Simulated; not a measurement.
# HgSe (F-43m): thermal expansion under pressure

How does compression alter the response of HgSe to heat?

Main program and level: unnamed code; DFT RPBE, scalar-relativistic, plane waves, PAW.

### Step 1. The structure

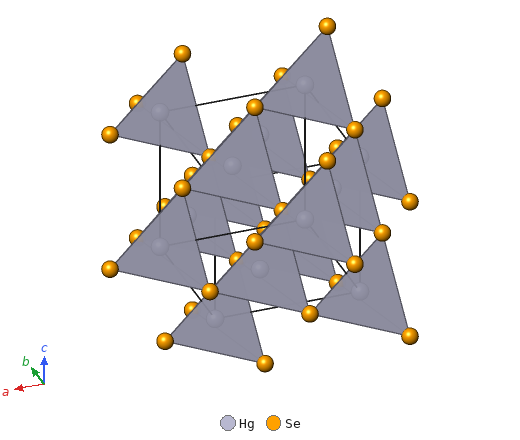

The cell as given, from a free direction (mercury light grey, selenium orange). This picture shows the conventional cell, with its axes. Some periodic images of atoms are drawn too.

Structure file:

```cif
data_structure
_symmetry_space_group_name_H-M 'P 1'
_symmetry_Int_Tables_number 1
_cell_length_a 4.2978
_cell_length_b 4.2978
_cell_length_c 4.2978
_cell_angle_alpha 60.000
_cell_angle_beta 60.000
_cell_angle_gamma 60.000
_cell_volume 56.13
loop_
_atom_site_label
_atom_site_type_symbol
_atom_site_fract_x
_atom_site_fract_y
_atom_site_fract_z
_atom_site_occupancy
Hg1 Hg 0.00000 0.00000 0.00000 1
Se2 Se 0.25000 0.25000 0.25000 1
```

### Step 2. A first coarse run

A cheap single point shows whether the cell is a metal or an insulator and how far it is from rest; that sets the k-mesh and the occupations of what follows.

File input.yaml:

```yaml
crystal:
  lattice:
    - [0.0, 3.039, 3.039]
    - [3.039, 0.0, 3.039]
    - [3.039, 3.039, 0.0]
  atoms:
    - { symbol: Hg, position: [0.0, 0.0, 0.0] }
    - { symbol: Se, position: [0.25, 0.25, 0.25] }
kpoints:
  mp_grid: { grid: [6, 6, 6] }
hamiltonian:
  xc: rpbe
scf:
  occupations: { method: gaussian, width: 0.1 }
  lower_state_search: "off"
output:
  forces: true
  stress: true
  eigenvalues: true
```

Command:

```
> dft run input.yaml --threads 8 --pin off --max-ram 16384MiB --backend cpu --events-out ev --progress --plain --runs-dir out
```

Numbers of over 12 decimals in the logs are rounded to 6 here.

The log of the run:

```text
Engine: dft, aarch64-unknown-linux-gnu
Pseudopotentials: kind: paw
Pseudopotential: Hg, paw, valence charge 20, recommended cutoff 420 eV (normal), Hg.paw
Pseudopotential: Se, paw, valence charge 16, recommended cutoff 420 eV (normal), Se.paw
Functional definition: RPBE
  parameter kappa = 0.804
  parameter beta = 0.066725
  exchange = rpbe_x(kappa = kappa, mu = beta*pi^2/3)
  correlation = pbe_c(beta = beta)
Crystal: 2 atoms, lattice volume = 56.133 Å³
Basis set: ecut = 420 eV, 1067 PW (Γ), exchange–correlation on 60×60×60 points (8 copies of the dense FFT grid, shifted against one another)
Bands: 22, of which v1, the nominal top of the filled ones, is band 18 counted from 1 (17 counted from 0)
Symmetry: 24 space group operations
Space group: F-43m (ITA 216), of the structure as read, at distance tolerance 3.8e-5 Å
k-points: 16 of 216 (time reversal used)
Non-local potential: Hg, projectors of the file, l = 0: 3, l = 1: 2, l = 2: 2, l = 3: 1
Non-local potential: Se, projectors of the file, l = 0: 2, l = 1: 2, l = 2: 3, l = 3: 1
PAW form: soft (Blöchl's): semilocal exchange-correlation on the pseudo side does not see the compensation charge
PAW frozen core: Hg, regenerated for the run's functional, and the local potential with it (the file was generated under x = pbe(κ = 0.804, μ = 0.219515), c = pbe(β = 0.066725))
PAW frozen core: Se, regenerated for the run's functional, and the local potential with it (the file was generated under x = pbe(κ = 0.804, μ = 0.219515), c = pbe(β = 0.066725))
PAW one-centre angular grid: Hg, 590 points (default); XC on 64 Gauss nodes
PAW one-centre angular grid: Se, 590 points (default); XC on 64 Gauss nodes
Initial density: superposition of atomic densities (neutral atoms: chi_scale 0, normalization atom), corrected by the library's trained network
Initial wavefunctions: pseudopotential atomic-orbital guess
Functional: x = rpbe, c = pbe(β = 0.066725)
SCF iter   1: F=—  HF=-19303.497496 eV  |F-HF|=—  |Δ(HF+E_count)|=         —  Δρ=2.29e-3  dr2=2.96e-3  ethr=1.77e-3  ⟨swp⟩=5.8  Hψ=1513  notcnv=0
preconditioner: auto → none  [insulator: Δε(μ)=0.901 eV  Ē_g=11.450 eV  σ=0.100 eV  W_gap=0.67  n_scr=14 (ndim 8)  ℏωp=21.0 eV  f_vac=0.193  D(μ)=0.14/eV (n_scr^D=0)  ε∞_Penn≈4.4]
SCF iter   2: F=—  HF=-19303.497744 eV  |F-HF|=—  |Δ(HF+E_count)|=   2.49e-4  Δρ=9.51e-4  dr2=3.95e-4  ethr=8.22e-6  ⟨swp⟩=2.7  Hψ=690  notcnv=0
SCF iter   3: F=—  HF=-19303.497729 eV  |F-HF|=—  |Δ(HF+E_count)|=   1.52e-5  Δρ=4.38e-4  dr2=6.03e-5  ethr=1.10e-6  ⟨swp⟩=2.0  Hψ=526  notcnv=0
SCF iter   4: F=—  HF=-19303.497779 eV  |F-HF|=—  |Δ(HF+E_count)|=   4.97e-5  Δρ=1.13e-4  dr2=7.75e-6  ethr=1.67e-7  ⟨swp⟩=2.2  Hψ=489  notcnv=0
SCF iter   5: F=—  HF=-19303.497781 eV  |F-HF|=—  |Δ(HF+E_count)|=   2.45e-6  Δρ=2.17e-5  dr2=1.82e-7  ethr=2.15e-8  ⟨swp⟩=2.0  Hψ=577  notcnv=0
SCF iter   6: F=-19303.497782 eV  HF=-19303.497782 eV  |F-HF|=4.42e-8  |Δ(HF+E_count)|=   2.69e-7  Δρ=6.95e-6  dr2=1.38e-8  ethr=2.78e-10  ⟨swp⟩=5.4  Hψ=1463  notcnv=0
SCF 1 converged in 6 iterations: F = -19303.497782 eV  dr2 = 1.38e-8
  greatest PAW one-centre occupation: 1.000 electrons in one spin orbital (limit 2), on the Hg atom at site 0 (counted from 0), in its partial waves of l = 0
SCF converged after 6 iterations
Free energy (F): -19303.497782 eV
Harris-Foulkes:  -19303.497782 eV  (|F-HF|=4.42e-8)
Internal energy: -19303.497067 eV  (E = F + TS)
E sigma→0 (E₀):  -19303.497424 eV
Entropy (-TS):   -0.000715 eV (-0.357 meV/atom)
Fermi energy:    9.051013 eV
--- Per-component energies (eV) ---
  E_band       = -864.178891
  E_kinetic    = 722.732437
  E_local      = -5776.254335  (includes V_loc(G=0)·N_el)
  E_nonlocal   = -525.085759
  E_hartree    = 2646.909491
  E_xc         = -325.292138
  E_vxc        = -360.531335  (∫ρ·V_xc dr)
  E_paw        = -11875.408873  (= ΣΔE_a)
  E_vpaw       = -218.856151  (= ΣTr[D̂ρ^β])
  E_aug_tail   = 0.000371  (compensation charges beyond the density's cutoff)
  E_ewald      = -4170.766268
  E_core_change = -0.331993  (= ΣΔE_core)
  E_smearing   = -0.000715  (= −TS)
  E_closure    = 0.000000  (closes the sum)
  Σ components = -19303.497782   (vs F -19303.497782, Δ=0.00e0)
--- Forces (eV/Å), atoms counted from 1 ---
  atom   1  Hg     0.00000000     0.00000000     0.00000000
  atom   2  Se    -0.00000000    -0.00000000     0.00000000
  max |Σ_I F_I| component: 2.78e-17 eV/Å
--- Stress (GPa, compression-positive) ---
        6.771835       0.000000      -0.000000
       -0.000000       6.771835       0.000000
       -0.000000       0.000000       6.771835
  P = ⅓ Tr σ = 6.7718 GPa (67.718 kbar)
--- Band table (eV; the first three rows and the last of 16) ---
  k-point 0: bands = [... 14 lower, 2.5783, 8.2181, 9.0205, 9.0205, 9.0205, 14.5766, 14.5766, 14.5766]
  k-point 1: bands = [... 14 lower, 2.5761, 6.7756, 8.7551, 8.7551, 9.9208, 14.2581, 14.9276, 14.9276]
  k-point 2: bands = [... 14 lower, 2.5979, 4.8660, 8.2745, 8.2745, 10.2555, 15.1926, 15.3224, 15.3224]
  k-point 15: bands = [... 14 lower, 3.1464, 3.7960, 6.4116, 6.6499, 12.4574, 13.3997, 16.3864, 16.9554]
```

The job ended after 1.1 s (8 threads of Arm Neoverse V2, shared host; peak memory 0.37 GiB).

This step gave:

```yaml
pressure: 6.772 GPa
volume_per_atom: 28.07 Å³/atom
gap_on_the_k_mesh: 0 eV
```

The start is under 6.8 GPa at this level and looks like a metal on this mesh.

### Step 3. Finding the static equilibrium

Phonons are second derivatives about a minimum, so cell and atoms are relaxed first, inside the symmetry of the start.

Changes to input.yaml since step 2:

```diff
@@ -9,3 +9,3 @@
 kpoints:
-  mp_grid: { grid: [6, 6, 6] }
+  mp_grid: { grid: [12, 12, 12] }
 hamiltonian:
@@ -19 +19,6 @@
   eigenvalues: true
+relax:
+  adjacent_minimum: "off"
+  f_tol: 0.005
+  max_steps: 80
+  cell: { stress_tol: 0.05 }
```

The log of the run:

```text
[...]
Crystal: 2 atoms, lattice volume = 56.133 Å³
Basis set: ecut = 420 eV, 1067 PW (Γ), exchange–correlation on 60×60×60 points (8 copies of the dense FFT grid, shifted against one another)
Bands: 22, of which v1, the nominal top of the filled ones, is band 18 counted from 1 (17 counted from 0)
Symmetry: 24 space group operations
[...]
k-points: 72 of 1728 (time reversal used)
[...]
SCF iter   1: F=—  HF=-19303.504830 eV  |F-HF|=—  |Δ(HF+E_count)|=         —  Δρ=2.29e-3  dr2=3.02e-3  ethr=1.77e-3  ⟨swp⟩=5.5  Hψ=6788  notcnv=0
[...]
SCF iter   6: F=-19303.505084 eV  HF=-19303.505084 eV  |F-HF|=4.80e-8  |Δ(HF+E_count)|=   2.30e-7  Δρ=7.37e-6  dr2=1.48e-8  ethr=2.78e-10  ⟨swp⟩=5.2  Hψ=6387  notcnv=0
SCF 1 converged in 6 iterations: F = -19303.505084 eV  dr2 = 1.48e-8
[...]
relax step   1: F+E_penalty+E_count = -19303.50508384 eV  Δ(F+E_penalty+E_count) = +0.000e0 eV  max|allowed force component| = 9.252e-17 eV/Å  Δτ_max = 0.0000 Å  P = +6.719 GPa  Ω = 56.133 Å³  (6 SCF iters, dr2 threshold 1.00e-7 eV, accepted)
Crystal: 2 atoms, lattice volume = 64.750 Å³
Basis set: ecut = 420 eV, 1243 PW (Γ), exchange–correlation on 60×60×60 points (8 copies of the dense FFT grid, shifted against one another)
[...]
iter 1 solved again at ethr=1.22e-5 eV; its pass at ethr=3.10e-3 eV (dr2=4.39e-3 eV) is discarded
[...]
SCF iter   6: F=-19303.649999 eV  HF=-19303.649999 eV  |F-HF|=9.21e-8  |Δ(HF+E_count)|=   1.98e-6  Δρ=8.84e-6  dr2=4.58e-8  ethr=5.56e-10  ⟨swp⟩=7.3  Hψ=8565  notcnv=0
SCF 2 converged in 6 iterations: F = -19303.649999 eV  dr2 = 4.58e-8
relax step   2: F+E_penalty+E_count = -19303.64999883 eV  Δ(F+E_penalty+E_count) = -1.449e-1 eV  max|allowed force component| = 2.313e-17 eV/Å  Δτ_max = 0.0000 Å  P = -0.326 GPa  Ω = 64.750 Å³  energy of the carried Pulay correction = -1.492e-3 eV  (6 SCF iters, dr2 threshold 2.00e-7 eV, accepted)
Crystal: 2 atoms, lattice volume = 64.293 Å³
[...]
SCF iter   3: F=-19303.650651 eV  HF=-19303.650651 eV  |F-HF|=6.89e-8  |Δ(HF+E_count)|=   3.37e-7  Δρ=1.59e-5  dr2=1.49e-7  ethr=5.56e-10  ⟨swp⟩=5.1  Hψ=8261  notcnv=0
SCF 3 converged in 3 iterations: F = -19303.650651 eV  dr2 = 1.49e-7
relax step   3: F+E_penalty+E_count = -19303.65065116 eV  Δ(F+E_penalty+E_count) = -6.523e-4 eV  max|allowed force component| = 3.469e-17 eV/Å  Δτ_max = 0.0000 Å  P = -0.078 GPa  Ω = 64.293 Å³  energy of the carried Pulay correction = -1.418e-3 eV  (3 SCF iters, dr2 threshold 2.00e-7 eV, accepted)
[...]
relax step   4: F+E_penalty+E_count = -19303.65070688 eV  Δ(F+E_penalty+E_count) = -5.572e-5 eV  max|allowed force component| = 4.048e-17 eV/Å  Δτ_max = 0.0000 Å  P = -0.004 GPa  Ω = 64.160 Å³  energy of the carried Pulay correction = -1.396e-3 eV  (4 SCF iters, dr2 threshold 1.51e-8 eV, accepted)
Basis set: ecut = 420 eV, 1243 PW (Γ), exchange–correlation on 64×64×64 points (8 copies of the dense FFT grid, shifted against one another)
[...]
SCF iter   8: F=-19303.651704 eV  HF=-19303.651704 eV  |F-HF|=4.00e-11  |Δ(HF+E_count)|=   3.27e-9  Δρ=5.07e-8  dr2=1.31e-12  ethr=1.00e-12  ⟨swp⟩=6.8  Hψ=7092  notcnv=0
SCF 5 converged in 8 iterations: F = -19303.651704 eV  dr2 = 1.31e-12
relax step   5: F+E_penalty+E_count = -19303.65170373 eV  Δ(F+E_penalty+E_count) = -9.969e-4 eV  max|allowed force component| = 5.204e-17 eV/Å  Δτ_max = 0.0000 Å  P = -0.016 GPa  Ω = 64.160 Å³  stress off target by 1.62e-2 GPa  SCF on the basis re-selected at this cell (its energy is not comparable with the rows above)  (8 SCF iters)
basis re-selected at this cell: Δ(F+E_penalty+E_count) = -9.969e-4 eV, ΔP = -0.012 GPa vs the last step (what re-selecting the basis moved, of the pressure what is left beyond the Pulay correction that the steps carried, after the strain that the cell walked since its last selection, with what the two solves' SCF thresholds leave and, on support functions, any second-order correction that the steps lacked; it is no measure of the basis error at this ecutwfc). The dense FFT grid was sized anew with the basis: this SCF ran on 32×32×32 points, the steps before it on 30×30×30, so part of this shift can come from that change (see relax.cell in the input reference). [rest of the remark cut]
SCF converged after 8 iterations
Free energy (F): -19303.651704 eV
[...]
Internal energy: -19303.651532 eV  (E = F + TS)
E sigma→0 (E₀):  -19303.651618 eV
Entropy (-TS):   -0.000172 eV (-0.086 meV/atom)
Fermi energy:    7.021492 eV
[...]
--- Stress (GPa, compression-positive) ---
       -0.016230      -0.000000      -0.000000
       -0.000000      -0.016230       0.000000
       -0.000000       0.000000      -0.016230
  P = ⅓ Tr σ = -0.0162 GPa (-0.162 kbar)
--- Band table (eV; the first three rows and the last of 72) ---
  k-point 0: bands = [... 14 lower, 1.0018, 5.9753, 6.9417, 6.9417, 6.9417, 12.6442, 12.6442, 12.6442]
  k-point 1: bands = [... 14 lower, 1.0011, 5.5536, 6.8867, 6.8867, 7.2746, 12.4604, 12.7280, 12.7280]
  k-point 2: bands = [... 14 lower, 1.0009, 4.8137, 6.7419, 6.7419, 7.7256, 12.2735, 12.9344, 12.9344]
  k-point 71: bands = [... 14 lower, 1.4259, 2.4029, 4.8928, 5.0420, 10.1787, 12.3254, 13.0353, 14.7423]
--- Relaxed structure (4 steps of the walk, 4 accepted, 1 SCFs on fresh bases) ---
  F+E_penalty+E_count = -19303.65170373 eV   max|allowed force component| = 5.204e-17 eV/Å   (the final SCF, on the basis selected at the relaxed cell)
  cell:  # Å, volume = 64.1599 Å³
    - [0, 3.177444, 3.177444]
    - [3.177444, 0, 3.177444]
    - [3.177444, 3.177444, 0]
  atoms:
    - { symbol: Hg, position: [0, 0, 0] }
    - { symbol: Se, position: [0.25, 0.25, 0.25] }
```

The job ended after 5.4 s (8 threads; peak memory 0.52 GiB; 37 s of CPU time).

Relaxation path:

| step | energy less that of the first step (eV) | largest force component (eV/Å) | pressure (GPa) | volume (Å³) |
| --- | --- | --- | --- | --- |
| 1 | 0.0000 | 0.0000 | 6.72 | 56.13 |
| 2 | -0.1449 | 0.0000 | -0.33 | 64.75 |
| 3 | -0.1456 | 0.0000 | -0.08 | 64.29 |
| 4 | -0.1456 | 0.0000 | 0.00 | 64.16 |
| 5* | -0.1466 | 0.0000 | -0.02 | 64.16 |

Relaxation steps marked * repeat the geometry before them on a plane-wave basis chosen anew for their cell, so energy and pressure can jump there.

The run keeps the 24 symmetry operations that it works with, so distortions that break them were not tested.

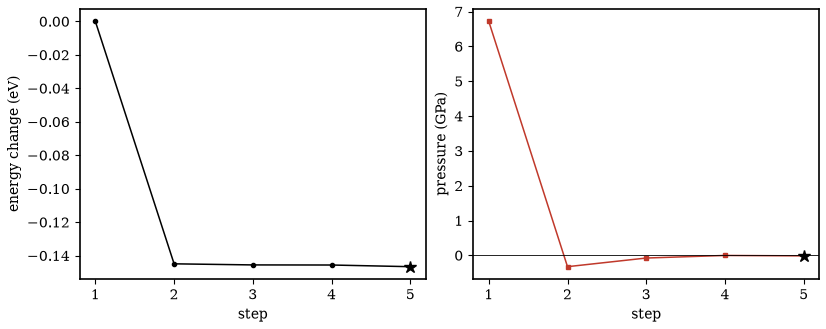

Energy and pressure along the relaxation. Stars mark steps on a basis chosen anew.

| conventional cell, symmetrised | before | after | change |
| --- | --- | --- | --- |
| a (Å) | 6.078 | 6.355 | +4.6 % |
| b (Å) | 6.078 | 6.355 | +4.6 % |
| c (Å) | 6.078 | 6.355 | +4.6 % |
| volume (Å³/atom) | 28.07 | 32.08 | +14.3 % |

The relaxed structure:

```cif
data_structure
_symmetry_space_group_name_H-M 'P 1'
_symmetry_Int_Tables_number 1
_cell_length_a 4.4936
_cell_length_b 4.4936
_cell_length_c 4.4936
_cell_angle_alpha 60.000
_cell_angle_beta 60.000
_cell_angle_gamma 60.000
_cell_volume 64.16
loop_
_atom_site_label
_atom_site_type_symbol
_atom_site_fract_x
_atom_site_fract_y
_atom_site_fract_z
_atom_site_occupancy
Hg1 Hg 0.00000 0.00000 0.00000 1
Se2 Se 0.25000 0.25000 0.25000 1
```

This step gave:

| Property | Result |
| --- | --- |
| pressure | -0.01623 GPa |
| volume per atom | 32.08 Å³/atom |

The relaxation ends with a pressure of -0.02 GPa.

### Step 4. A second relaxation

The relaxation is run once more from where the first one ended, as the script does after a large change of volume or of the gap, with mesh and occupations reviewed.

input.yaml, the sections that differ from step 3:

```yaml
crystal:
  lattice:
    - [0.0, 3.1774436771, 3.1774436771]
    - [3.1774436771, 0.0, 3.1774436771]
    - [3.1774436771, 3.1774436771, 0.0]
  atoms:
    - { symbol: Hg, position: [0.0, 0.0, 0.0] }
    - { symbol: Se, position: [0.25, 0.25, 0.25] }
output:
  forces: true
  stress: true
  eigenvalues: true
  write_density: true
  write_potential: true
  elf: true
  volumetric_format: npy
# kpoints, hamiltonian, scf, relax: as in step 3
```

The log of the run:

```text
[...]
Crystal: 2 atoms, lattice volume = 64.160 Å³
Basis set: ecut = 420 eV, 1243 PW (Γ), exchange–correlation on 64×64×64 points (8 copies of the dense FFT grid, shifted against one another)
Bands: 22, of which v1, the nominal top of the filled ones, is band 18 counted from 1 (17 counted from 0)
Symmetry: 24 space group operations
[...]
k-points: 72 of 1728 (time reversal used)
[...]
SCF iter   1: F=—  HF=-19303.651421 eV  |F-HF|=—  |Δ(HF+E_count)|=         —  Δρ=2.38e-3  dr2=4.02e-3  ethr=1.77e-3  ⟨swp⟩=5.5  Hψ=6753  notcnv=0
[...]
SCF iter   6: F=-19303.651704 eV  HF=-19303.651704 eV  |F-HF|=1.06e-7  |Δ(HF+E_count)|=   8.25e-7  Δρ=5.00e-6  dr2=7.63e-9  ethr=2.78e-10  ⟨swp⟩=10.1  Hψ=11365  notcnv=0
SCF 1 converged in 6 iterations: F = -19303.651704 eV  dr2 = 7.63e-9
  Residual-converged pass: ⟨swp⟩=1.0  Hψ=1872  notcnv=0  max |occ|·‖R‖ = 7.1e-9 eV (tolerance 1.0e-8 eV)  dr2=7.63e-9  dr2_onsite=3.27e-10  max |Δocc| = 9.8e-12
[...]
relax step   1: F+E_penalty+E_count = -19303.65170370 eV  Δ(F+E_penalty+E_count) = +0.000e0 eV  max|allowed force component| = 1.018e-16 eV/Å  Δτ_max = 0.0000 Å  P = -0.016 GPa  Ω = 64.160 Å³  (6 SCF iters, dr2 threshold 1.00e-7 eV, accepted)
[...]
SCF iter   1: F=—  HF=-19303.651707 eV  |F-HF|=—  |Δ(HF+E_count)|=         —  Δρ=4.94e-6  dr2=7.38e-9  ethr=1.15e-7  ⟨swp⟩=3.0  Hψ=10779  notcnv=0
eigensolver tolerance schedule: the retry pair's looser diagonalisation over-reported the residual by 5622.99 of it (diagonalisation noise at 0.26 of the residual, at the tolerance the schedule requests for it); recorded, not acted on — ethr = c·dr2/N_el stays at c = 1.0e-1
[...]
SCF iter   2: F=—  HF=-19303.651704 eV  |F-HF|=—  |Δ(HF+E_count)|=   3.66e-6  Δρ=2.66e-6  dr2=2.40e-9  ethr=2.05e-11  ⟨swp⟩=3.0  Hψ=3298  notcnv=0
[...]
SCF iter   5: F=-19303.651704 eV  HF=-19303.651704 eV  |F-HF|=6.18e-11  |Δ(HF+E_count)|=  2.40e-10  Δρ=6.96e-8  dr2=3.13e-12  ethr=1.00e-12  ⟨swp⟩=6.2  Hψ=6702  notcnv=0
SCF 2 converged in 5 iterations: F = -19303.651704 eV  dr2 = 3.13e-12
relax step   2: F+E_penalty+E_count = -19303.65170373 eV  Δ(F+E_penalty+E_count) = -2.781e-8 eV  max|allowed force component| = 1.064e-16 eV/Å  Δτ_max = 0.0000 Å  P = -0.016 GPa  Ω = 64.160 Å³  stress off target by 1.62e-2 GPa  SCF on the basis re-selected at this cell (its energy is not comparable with the rows above)  (5 SCF iters)
[...]
SCF converged after 5 iterations
Free energy (F): -19303.651704 eV
[...]
Internal energy: -19303.651532 eV  (E = F + TS)
E sigma→0 (E₀):  -19303.651618 eV
Entropy (-TS):   -0.000172 eV (-0.086 meV/atom)
Fermi energy:    7.021492 eV
[...]
--- Stress (GPa, compression-positive) ---
       -0.016232      -0.000000      -0.000000
        0.000000      -0.016232       0.000000
       -0.000000       0.000000      -0.016232
  P = ⅓ Tr σ = -0.0162 GPa (-0.162 kbar)
--- Band table (eV; the first three rows and the last of 72) ---
  k-point 0: bands = [... 14 lower, 1.0018, 5.9753, 6.9417, 6.9417, 6.9417, 12.6442, 12.6442, 12.6442]
  k-point 1: bands = [... 14 lower, 1.0011, 5.5536, 6.8867, 6.8867, 7.2746, 12.4604, 12.7280, 12.7280]
  k-point 2: bands = [... 14 lower, 1.0009, 4.8137, 6.7419, 6.7419, 7.7256, 12.2735, 12.9344, 12.9344]
  k-point 71: bands = [... 14 lower, 1.4259, 2.4029, 4.8928, 5.0420, 10.1787, 12.3254, 13.0353, 14.7423]
--- Relaxed structure (1 steps of the walk, 1 accepted, 1 SCFs on fresh bases) ---
[...]
cell:  # Å, volume = 64.1599 Å³
    - [0.0, 3.1774436771, 3.1774436771]
    - [3.1774436771, 0.0, 3.1774436771]
    - [3.1774436771, 3.1774436771, 0.0]
  atoms:
    - { symbol: Hg, position: [0.0, 0.0, 0.0] }
    - { symbol: Se, position: [0.25, 0.25, 0.25] }
```

The job ended after 3.4 s (8 threads; peak memory 0.53 GiB; 19 s of CPU time).

Little changed from the start: no atom moved by 0.005 Å and no cell edge by 0.1 %.

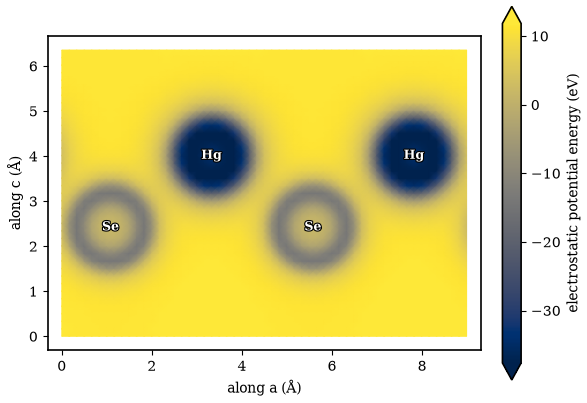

Electrostatic potential energy in the ac plane of a cell with a along [110], b along [-110] and c along [001] of the cube at fractional y = 0.000, with atoms of Hg and Se within 0.2 Å of it. With pseudopotentials it is smooth inside the atoms' cores, unlike the true potential. The map starts off the cell's origin, so that atoms lie inside it.

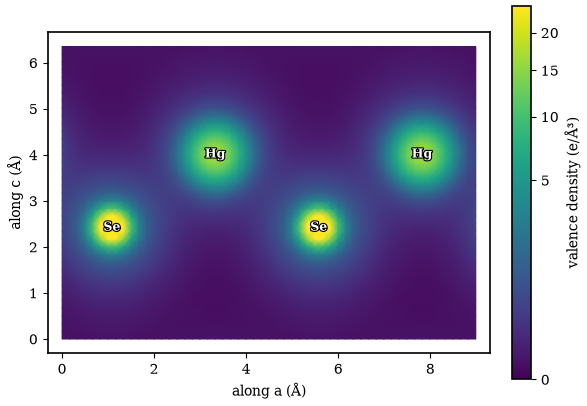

Valence density in the ac plane of a cell with a along [110], b along [-110] and c along [001] of the cube at fractional y = 0.000, with atoms of Hg and Se within 0.2 Å of it. It is the smooth field of the valence electrons, not physical close to the nuclei. The map starts off the cell's origin, so that atoms lie inside it. The colour scale is stretched toward low values.

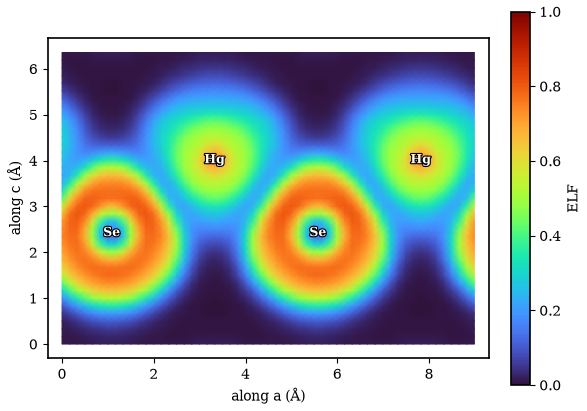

ELF in the ac plane of a cell with a along [110], b along [-110] and c along [001] of the cube at fractional y = 0.000, with atoms of Hg and Se within 0.2 Å of it. It is the smooth field of the valence electrons, not physical close to the nuclei. The map starts off the cell's origin, so that atoms lie inside it.

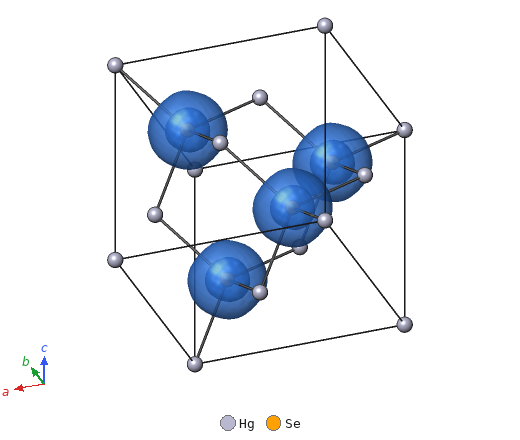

Surface of ELF = 0.72. Bonds to atoms that aren't drawn are left out.

(Part 1 of 3 ends here.)

[Logs are printed without paths, hosts, clocks, repeated set-up lines and the standing remarks that a program may print on its own settings, such as how far it seeks lower states.]

[Hosts, paths, dates, database ids (printed as entryN), source tags and the programs' standing remarks are cut or masked in the printed files.]

[A step with changed settings may run another functional than the one named; its input shows which.]
